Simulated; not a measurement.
**Run report: H₂, geometry relaxation**

H₂, computed with RKS PBE0-D4/def2-TZVP.

Figures and captions count atoms from 1; the log counts them from 0 in places.

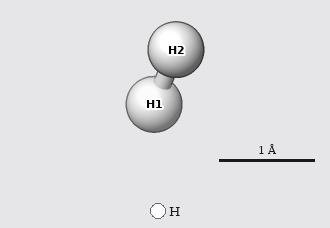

The starting structure (ball-and-stick view, seen at an oblique angle; atoms are numbered from 1 in the order of the input). Bond lengths as drawn: H–H 0.75 Å.

### Input
```yaml
crystal:
  periodic: [false, false, false]
  atoms:
    - {symbol: H, position_ang: [1.337002, 1.045121, -2.703730]}
    - {symbol: H, position_ang: [1.027745, 0.573934, -2.213424]}
basis:
  gaussian: {orbitals: def2-TZVP}
hamiltonian: {xc: pbe0, dispersion: d4}
relax: {f_tol: 0.005, max_steps: 200}
```

Run on 4 threads of Intel Xeon, 31 GiB of memory available, shared host.

Run as:
```bash
dft run in.yaml --threads 4 --pin off --events-out ev --progress --plain --max-ram 9574MiB
```

### The program's output
```
Functional definition: PBE0
  name "PBE0"
  cite "Adamo & Barone, J. Chem. Phys. 110, 6158 (1999) doi:10.1063/1.478522"
  cite "Perdew, Burke & Ernzerhof, Phys. Rev. Lett. 77, 3865 (1996) doi:10.1103/PhysRevLett.77.3865"
  parent pbe
  parameter a = 0.25
  parameter kappa = 0.804
  parameter beta = 0.06672455060314922
  exchange = (1 - a)*pbe_x(kappa = kappa, mu = beta*pi^2/3) + a*exact_x
  correlation = pbe_c(beta = beta)
88 factors; their error is unknown
mean field evaluation 1: about -31.7045 eV, gradient 5.0e0 eV
mean field evaluation 2: about -31.7888 eV, gradient 7.3e-1 eV
mean field evaluation 4: about -31.7886 eV, gradient 6.0e-2 eV
mean field evaluation 8: about -31.7886 eV, gradient 1.7e-5 eV
mean field -31.78863735 eV, -1.1682108755 hartree, gradient 1.7e-5 eV, S^2 0.000000; 0 other end points of the search recorded, 0 dependent functions left out
the calculation of the forces begins
reference -31.78865322 eV, -1.1682114586 hartree; 1, 1 occupied and 11, 11 virtual orbitals, 88 factors
relax step   1: F+E_penalty+E_count = -31.79024420 eV  Δ(F+E_penalty+E_count) = +0.000e0 eV  max|allowed force component| = 2.164e-2 eV/Å  Δτ_max = 0.0000 Å  (15 SCF iters, accepted)
these checks for a lower state are left out or cut short: starts, cluster_reference, orbital_swaps, neighbouring_geometries, increment
88 factors; their error is unknown
mean field -31.78865274 eV, -1.1682114412 hartree, gradient 6.4e-5 eV, S^2 0.000000; 0 other end points of the search recorded, 0 dependent functions left out
the calculation of the forces begins
reference -31.78866861 eV, -1.1682120241 hartree; 1, 1 occupied and 11, 11 virtual orbitals, 88 factors
relax step   2: F+E_penalty+E_count = -31.79025929 eV  Δ(F+E_penalty+E_count) = -1.509e-5 eV  max|allowed force component| = 5.380e-4 eV/Å  Δτ_max = 0.0004 Å  (12 SCF iters, accepted)
88 factors; their error is unknown
mean field evaluation 16: about -31.7887 eV, gradient 6.4e-5 eV
mean field -31.78865274 eV, -1.1682114412 hartree, gradient 6.4e-5 eV, S^2 0.000000; 1 other end points of the search recorded, 0 dependent functions left out
the calculation of the forces begins
reference -31.78866861 eV, -1.1682120241 hartree; 1, 1 occupied and 11, 11 virtual orbitals, 88 factors
Total energy: -31.79027515 eV, -1.1682710636 hartree
Atom 0 at     1.336817     1.044839    -2.703437 Å, force    -0.000339    -0.000517     0.000538 eV/Å
Atom 1 at     1.027930     0.574216    -2.213717 Å, force     0.000339     0.000517    -0.000538 eV/Å
Dipole moment:     0.000000     0.000000    -0.000000 e Å
```

### Trajectory as extended XYZ (Å, eV, eV/Å), 2 frames, from step=1 to step=2
```
2
Properties=species:S:1:pos:R:3:forces:R:3 step=1 energy=-31.79024
H     1.3370    1.0451   -2.7037   -0.0136  -0.0208   0.0216
H     1.0277    0.5739   -2.2134    0.0136   0.0208  -0.0216
2
Properties=species:S:1:pos:R:3:forces:R:3 step=2 energy=-31.79026
H     1.3368    1.0448   -2.7034   -0.0003  -0.0005   0.0005
H     1.0279    0.5742   -2.2137    0.0003   0.0005  -0.0005
```

### Key numbers

- outcome: converged
- total energy: −31.7903 eV
- mean-field energy: −31.7887 eV
- dispersion energy: −0.0016 eV
- SCF solution under orbital rotations: stable
- largest force (length of the vector) at the end: 0.001 eV/Å
- dipole moment: 0.00 D
- peak memory: 0.55 GiB

The PBE0-D4/def2-TZVP relaxation behind this (2 atoms in its input) took 0.1 s (wall time) on 4 threads of Intel Xeon 6975P-C. The machine was shared, and the program was a development build.
